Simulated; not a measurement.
**Single-point calculation of Mo**

The run: single-point calculation of Mo (Im-3m, 8 atoms in the cell). Method and program: DFT PBE, scalar-relativistic, plane waves, PAW, no spin polarisation.

The structure derives from an entry of the Crystallography Open Database. It belongs to a series of runs on one base structure; here: the relaxed cell repeated 8 times.

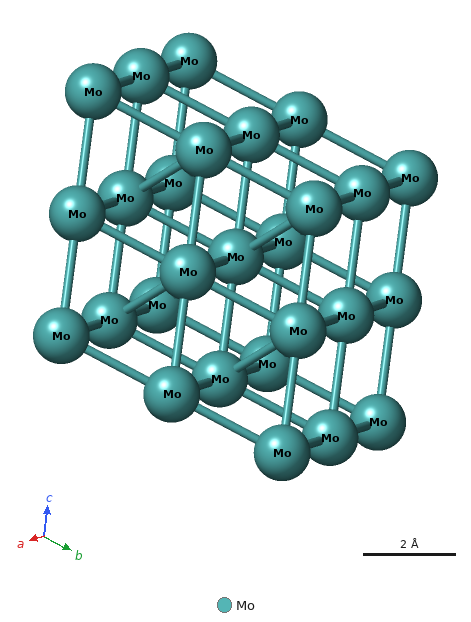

Figure 1. The input geometry (ball-and-stick view of the cell of the calculation, seen slightly off an axis). An atom can appear more than once, as a periodic image.

## The input
```yaml
crystal:
  lattice:
    - [3.1604388692, -3.1604388692, 3.1604388692]
    - [-3.1604388692, 3.1604388692, 3.1604388692]
    - [-3.1604388692, -3.1604388692, -3.1604388692]
  atoms:
    - { symbol: Mo, position: [0.0, 0.0, 0.5] }
    - { symbol: Mo, position: [0.5, 0.0, 0.5] }
    - { symbol: Mo, position: [0.0, 0.5, 0.5] }
    - { symbol: Mo, position: [0.5, 0.5, 0.5] }
    - { symbol: Mo, position: [0.0, 0.0, 0.0] }
    - { symbol: Mo, position: [0.5, 0.0, 0.0] }
    - { symbol: Mo, position: [0.0, 0.5, 0.0] }
    - { symbol: Mo, position: [0.5, 0.5, 0.0] }
basis:
  ecutwfc: 420
kpoints:
  mp_grid: { grid: [8, 8, 8] }
hamiltonian:
  xc: pbe
scf:
  occupations: { method: gaussian, width: 0.15 }
output:
  forces: true
  stress: true
  eigenvalues: true
  write_density: true
  write_potential: true
  elf: true
  volumetric_format: npy
```

Hardware: 2 threads of AMD EPYC (Zen 3), 32 GiB of memory available, shared host.

Launch command:
```bash
dft run input.yaml --threads 2 --pin off --max-ram 5120MiB --backend cpu --events-out ev --progress --plain --runs-dir out
```

## Log
```
Engine: dft, x86_64-unknown-linux-gnu
Pseudopotentials: kind: paw
Pseudopotential: Mo, paw, valence charge 14, recommended cutoff 420 eV (normal), Mo.paw
Functional definition: PBE
  parameter kappa = 0.804
  parameter beta = 0.06672455060314922
  exchange = pbe_x(kappa = kappa, mu = beta*pi^2/3)
  correlation = pbe_c(beta = beta)
Crystal: 8 atoms, lattice volume = 126.271 Å³
Basis set: ecut = 420 eV, 2491 PW (Γ), exchange–correlation on 80×80×80 points (8 copies of the dense FFT grid, shifted against one another)
Bands: 68, of which v1, the nominal top of the filled ones, is band 56 counted from 1 (55 counted from 0)
Symmetry: 384 space group operations
Space group: Im-3m (ITA 229), of the structure as read, at distance tolerance 5.0e-5 Å
k-points: 29 of 512
Non-local potential: Mo, projectors of the file, l = 0: 3, l = 1: 2, l = 2: 2, l = 3: 1
PAW form: soft (Blöchl's): semilocal exchange-correlation on the pseudo side does not see the compensation charge
PAW one-centre angular grid: Mo, 590 points (default); XC on 64 Gauss nodes
Initial density: superposition of atomic densities (neutral atoms: chi_scale 0, normalization atom), corrected by the library's trained network
Initial wavefunctions: pseudopotential atomic-orbital guess
Functional: x = pbe(κ = 0.804, μ = 0.2195149727645171), c = pbe(β = 0.06672455060314922)
SCF iter   1: F=—  HF=-39648.230670 eV  |F-HF|=—  |Δ(HF+E_count)|=         —  Δρ=2.07e-3  dr2=2.63e-3  ethr=1.77e-3  ⟨swp⟩=4.2  Hψ=6161  notcnv=0
preconditioner: auto → Kerker (q_TF=auto, 2.674 Å⁻¹)  [metal: Δε(μ)=0.051 eV  Ē_g=4.250 eV  σ=0.150 eV  W_gap=0.19  n_scr=42 (ndim 8)  ℏωp=22.9 eV  f_vac=0.000  D(μ)=4.14/eV (n_scr^D=42)]
SCF iter   2: F=—  HF=-39648.233395 eV  |F-HF|=—  |Δ(HF+E_count)|=   2.73e-3  Δρ=1.28e-3  dr2=1.07e-3  ethr=2.35e-6  ⟨swp⟩=2.5  Hψ=3692  notcnv=0
SCF iter   3: F=—  HF=-39648.233475 eV  |F-HF|=—  |Δ(HF+E_count)|=   7.96e-5  Δρ=1.72e-4  dr2=7.44e-6  ethr=9.58e-7  ⟨swp⟩=2.1  Hψ=2498  notcnv=0
SCF iter   4: F=—  HF=-39648.233460 eV  |F-HF|=—  |Δ(HF+E_count)|=   1.48e-5  Δρ=5.03e-5  dr2=9.31e-7  ethr=6.65e-9  ⟨swp⟩=2.3  Hψ=3513  notcnv=0
iter 5 did not close the SCF: its close was put off for the readings that it lacked (scf_convergence_deferred on its scf_iter line)
SCF iter   5: F=-39648.233461 eV  HF=-39648.233461 eV  |F-HF|=3.26e-8  |Δ(HF+E_count)|=   7.89e-7  Δρ=1.06e-5  dr2=5.80e-8  ethr=8.31e-10  ⟨swp⟩=1.2  Hψ=2043  notcnv=0
SCF iter   6: F=-39648.233461 eV  HF=-39648.233461 eV  |F-HF|=7.28e-11  |Δ(HF+E_count)|=   3.65e-8  Δρ=2.35e-6  dr2=2.40e-9  ethr=5.18e-11  ⟨swp⟩=7.8  Hψ=10554  notcnv=0
SCF 1 converged in 6 iterations: F = -39648.233461 eV  dr2 = 2.40e-9
  greatest PAW one-centre occupation: 0.998 electrons in one spin orbital (limit 2), on the Mo atom at site 7 (counted from 0), in its partial waves of l = 0
```

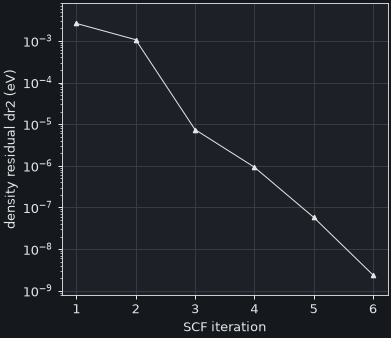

Figure 2. Convergence of the self-consistent field: density residual dr2 against the SCF iteration. The residual falls at every step.

```
SCF converged after 6 iterations
Free energy (F): -39648.233461 eV
Harris-Foulkes:  -39648.233461 eV  (|F-HF|=7.28e-11)
Internal energy: -39648.187194 eV  (E = F + TS)
E sigma→0 (E₀):  -39648.210327 eV
Entropy (-TS):   -0.046267 eV (-5.783 meV/atom)
Fermi energy:    20.863847 eV
--- Per-component energies (eV) ---
  E_band       = -463.809337
  E_kinetic    = 3525.224748
  E_local      = -6327.030977  (includes V_loc(G=0)·N_el)
  E_nonlocal   = 1140.491772
  E_hartree    = 2090.179717
  E_xc         = -1467.975323
  E_vxc        = -1832.157182  (∫ρ·V_xc dr)
  E_paw        = -25609.465658  (= ΣΔE_a)
  E_vpaw       = -1150.697131  (= ΣTr[D̂ρ^β])
  E_aug_tail   = 0.000337  (compensation charges beyond the density's cutoff)
  E_ewald      = -12999.611809
  E_smearing   = -0.046267  (= −TS)
  E_closure    = 0.000000  (closes the sum)
  Σ components = -39648.233461   (vs F -39648.233461, Δ=0.00e0)
--- Forces (eV/Å), atoms counted from 1 ---
  atom   1  Mo    -0.00000000     0.00000000    -0.00000000
  atom   2  Mo    -0.00000000    -0.00000000     0.00000000
  atom   3  Mo    -0.00000000     0.00000000     0.00000000
  atom   4  Mo    -0.00000000    -0.00000000     0.00000000
  atom   5  Mo    -0.00000000     0.00000000    -0.00000000
  atom   6  Mo    -0.00000000    -0.00000000     0.00000000
  atom   7  Mo    -0.00000000     0.00000000    -0.00000000
  atom   8  Mo    -0.00000000     0.00000000     0.00000000
  max |Σ_I F_I| component: 1.46e-28 eV/Å
--- Stress (GPa, compression-positive) ---
       -0.050265       0.000000      -0.000000
        0.000000      -0.050265       0.000000
        0.000000      -0.000000      -0.050265
  P = ⅓ Tr σ = -0.0503 GPa (-0.503 kbar)
--- Band table (eV; the first three rows and the last of 29) ---
  k-point 0: bands = ["-40.4068", "-40.1522", "-40.1522", "-40.1522", "-40.1522", "-40.1522", "-40.1522", "-39.9733", "-15.0472", "-15.0472", "-15.0472", "-15.0472", "-15.0472", "-15.0472", "-14.6257", "-14.6257", "-14.6257", "-14.1217", "-14.1217", "-14.1217", "-14.1217", "-14.1217", "-14.1217", "-13.6996", "-13.6996", "-13.6996", "-13.6996", "-13.6996", "-13.6996", "-13.6887", "-13.6887", "-13.6887", "13.6732", "15.5095", "15.5095", "15.6103", "15.6103", "15.6103", "15.6103", "15.6103", "15.6103", "17.5174", "17.5174", "17.5174", "17.5174", "17.5174", "17.5174", "19.5266", "19.5266", "19.5266", "22.4520", "22.4520", "22.4520", "22.4520", "22.4520", "22.4520", "22.5133", "22.5133", "22.5371", "22.5371", "22.5371", "22.5371", "22.5371", "22.5371", "23.1580", "23.1580", "23.1580", "23.1580"]
  k-point 1: bands = ["-40.3973", "-40.1621", "-40.1523", "-40.1523", "-40.1523", "-40.1523", "-40.1455", "-39.9802", "-15.0317", "-15.0188", "-15.0188", "-15.0188", "-15.0188", "-14.9986", "-14.6423", "-14.6073", "-14.5922", "-14.1417", "-14.1331", "-14.1331", "-14.1331", "-14.1331", "-14.1058", "-13.7440", "-13.7369", "-13.7208", "-13.7208", "-13.7208", "-13.7208", "-13.7058", "-13.6992", "-13.6891", "13.8442", "15.6136", "15.6449", "15.6730", "15.7435", "15.7435", "15.7435", "15.7435", "15.7438", "17.5705", "17.5705", "17.5705", "17.5705", "17.5799", "17.6887", "19.4306", "19.5110", "19.6868", "21.2830", "21.7100", "21.7100", "21.7100", "21.7100", "21.8659", "22.2468", "22.3725", "22.5079", "22.5079", "22.5079", "22.5079", "22.5161", "22.6343", "23.1054", "23.4705", "23.4705", "23.4705"]
  k-point 2: bands = ["-40.3702", "-40.1902", "-40.1524", "-40.1524", "-40.1524", "-40.1524", "-40.1263", "-39.9998", "-14.9873", "-14.9425", "-14.9425", "-14.9425", "-14.9425", "-14.8591", "-14.6893", "-14.5546", "-14.4964", "-14.1984", "-14.1702", "-14.1702", "-14.1702", "-14.1702", "-14.0602", "-13.8998", "-13.8421", "-13.7703", "-13.7703", "-13.7703", "-13.7703", "-13.7542", "-13.6979", "-13.6902", "14.3256", "15.8197", "15.9020", "16.0460", "16.0917", "16.1181", "16.1181", "16.1181", "16.1181", "17.7075", "17.7075", "17.7075", "17.7075", "17.7624", "18.1952", "19.1689", "19.4383", "19.9131", "20.1591", "20.6214", "20.6214", "20.6214", "20.6214", "20.8512", "21.6048", "22.0877", "22.3824", "22.3824", "22.3824", "22.3824", "22.4800", "22.5322", "22.8487", "22.9723", "23.1744", "23.5143"]
  k-point 28: bands = ["-40.1731", "-40.1731", "-40.1731", "-40.1731", "-40.1731", "-40.1731", "-40.1324", "-40.1324", "-14.4168", "-14.4168", "-14.4168", "-14.4168", "-14.4168", "-14.4168", "-14.3766", "-14.3766", "-14.3766", "-14.3766", "-14.3766", "-14.3766", "-14.1491", "-14.1491", "-14.1491", "-14.1491", "-14.1491", "-14.1491", "-14.1491", "-14.1491", "-14.1491", "-14.1491", "-14.1491", "-14.1491", "17.1387", "17.1387", "17.1387", "17.1387", "17.1387", "17.1387", "18.2487", "18.2487", "18.2487", "18.2487", "18.2487", "18.2487", "18.2700", "18.2700", "18.2700", "18.2700", "18.2700", "18.2700", "20.2594", "20.2594", "20.2594", "20.2594", "20.2594", "20.2594", "20.2594", "20.2594", "20.2594", "20.2594", "20.2594", "20.2594", "21.7354", "21.7354", "21.7354", "21.7354", "21.7354", "21.7354"]
```

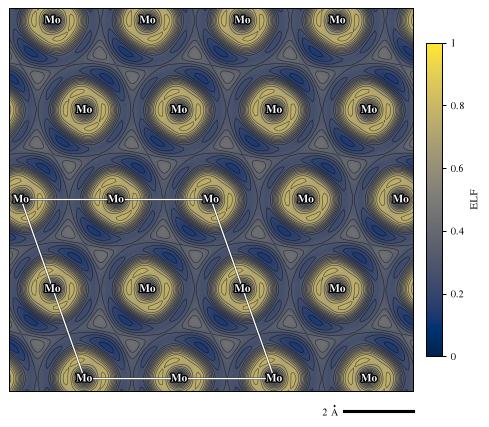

Figure 3. Electron localisation function on the (100) plane of the calculation cell. Mo–Mo (2.74 Å): the ELF is about 0.30 at the midpoint; no shared electron pair. The strong features right at Mo lie inside the PAW spheres (semicore, d or f shells) and say nothing about bonding. In a PAW calculation such maps are meaningful between the atoms, not at the nuclei.

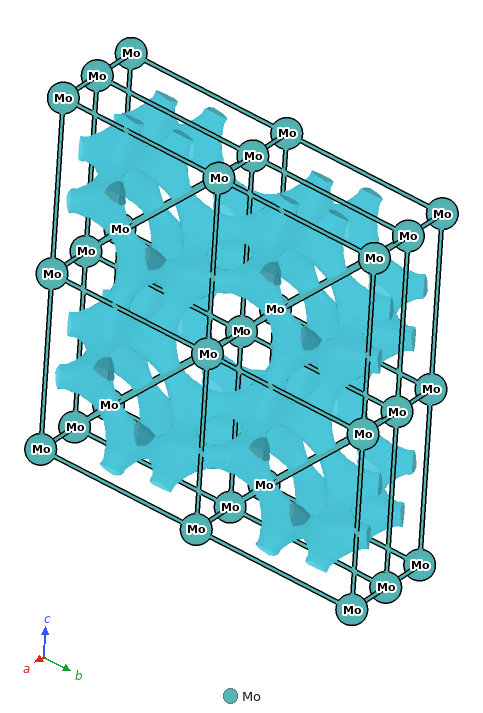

Figure 4. Isosurface of the ELF at 0.4 (cyan), seen slightly off an axis. Core shells and regions of very low density are left out. Sticks mark near contacts. The outline is the calculation cell. The ELF exceeds this value in one network that runs through the whole crystal, counted in one cell of 8 atoms. Profiles from the grid: Mo–Mo (2.74 Å): the ELF is about 0.30 at the midpoint; no shared electron pair.

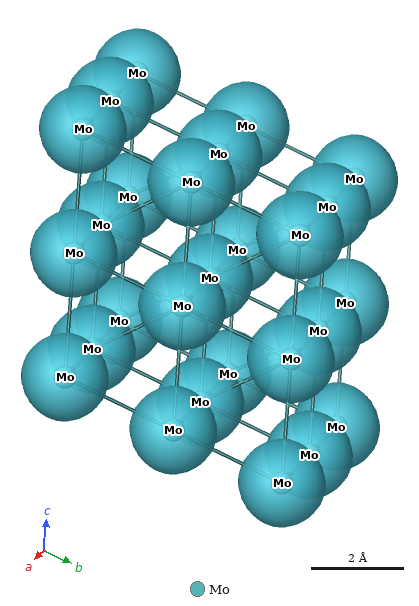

Figure 5. Isosurface of the valence electron density at 0.8 e/Å³ (cyan), seen slightly off an axis. Sticks mark near contacts. The outline is the calculation cell. At this value the density breaks into separate islands; it holds about 70 % of the electrons treated as valence (semicore included). It is pinched off along the Mo–Mo (2.74 Å) contacts. On the grid the lowest density along these lines, outside the cores, is 0.37 e/Å³ (Mo–Mo, 2.74 Å).

## Results in brief

```json
{"quantity": "outcome", "value": "converged"}
{"quantity": "space group (tolerance 0.01 Å)", "value": "Im-3m (229)"}
{"quantity": "electrons treated", "value": "112"}
{"quantity": "free energy", "value": "−39648.2335 eV"}
{"quantity": "Fermi energy", "value": "20.864 eV"}
{"quantity": "gap on the k-point mesh", "value": "none (metallic)"}
{"quantity": "pressure", "value": "−0.05 GPa"}
{"quantity": "largest force (length of the vector)", "value": "under 0.001 eV/Å"}
{"quantity": "wall time", "value": "6.7 s (CPU time 13 s)"}
{"quantity": "peak memory", "value": "0.58 GiB"}
```
